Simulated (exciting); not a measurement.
Two BSE runs for the S L₂,₃ edge of HfSO, space group P4/nmm. Run A: exciting, all-electron LAPW+lo, LDA, exchange and screened direct term (singlet BSE), 4×4×2 shifted k points, 39 conduction bands, |G+q| up to 3 bohr⁻¹ (2.5 in the exchange term), full RPA screening with nempty = 66, Lorentzian half width 0.45 eV. Run B differs in one setting: k mesh, kernel cutoff, basis, band set, screening or width.

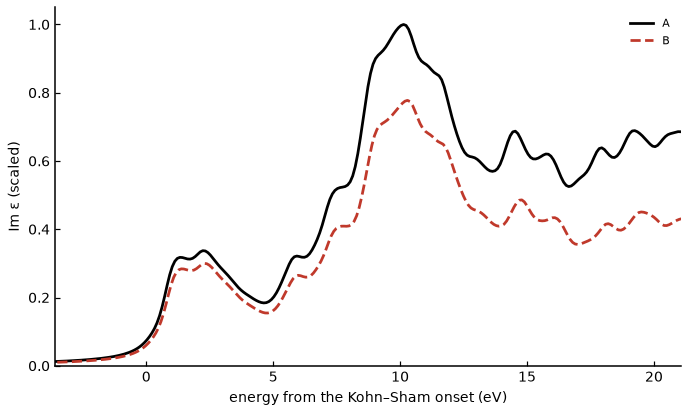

Energy from the Kohn–Sham onset, core level to the lowest empty state found on the meshes used; one zero for both, scaled to A's maximum.

Q: Which is the likeliest?

The added local orbitals (Ha) from 0.9 to none. Against run A the r.m.s. difference is 27 %. The highest maximum lies at 10.3 eV (0.78), against 10.1 eV (1.00). The first bright state moves from 0.17 to 0.23 eV. The lowest bare transition of this run lies at 0.55 eV, against 0.49. The linearised basis grows poor far above its energy parameter. Other settings could leave a like mark; this is the change that was made.

Wall times in the study that this comes from, which may hold more runs than are used here (exciting, LDA, LAPW, HfSO, 6 atoms), on shared hosts:

| run | k-mesh | empty bands | hardware | runs | wall time |
| --- | --- | --- | --- | --- | --- |
| SCF | 4×4×3 | – | 4 MPI ranks of Intel Xeon at 2.50GHz (Skylake/Cascade Lake) | 3 | 2.1 to 3.3 min each |
| core-level BSE | 4×4×2 | 39 | 4 MPI ranks of Intel Xeon at 2.50GHz (Skylake/Cascade Lake) | 2 | 56 to 62 min each |
| independent-particle core spectrum, from stored matrix elements | 4×4×2 | 39 | 4 threads of Intel Xeon at 2.50GHz (Skylake/Cascade Lake) | 1 | 4.5 s |
| core-level BSE without the direct term, from stored matrix elements | 4×4×2 | 39 | 4 threads of Intel Xeon at 2.50GHz (Skylake/Cascade Lake) | 1 | 9 min |

Each time is that of one step. Some steps read the files of earlier runs, which need not all be listed here.

[Hosts, paths, dates, database ids (printed as entryN), source tags and the programs' standing remarks are cut or masked in the printed files.]
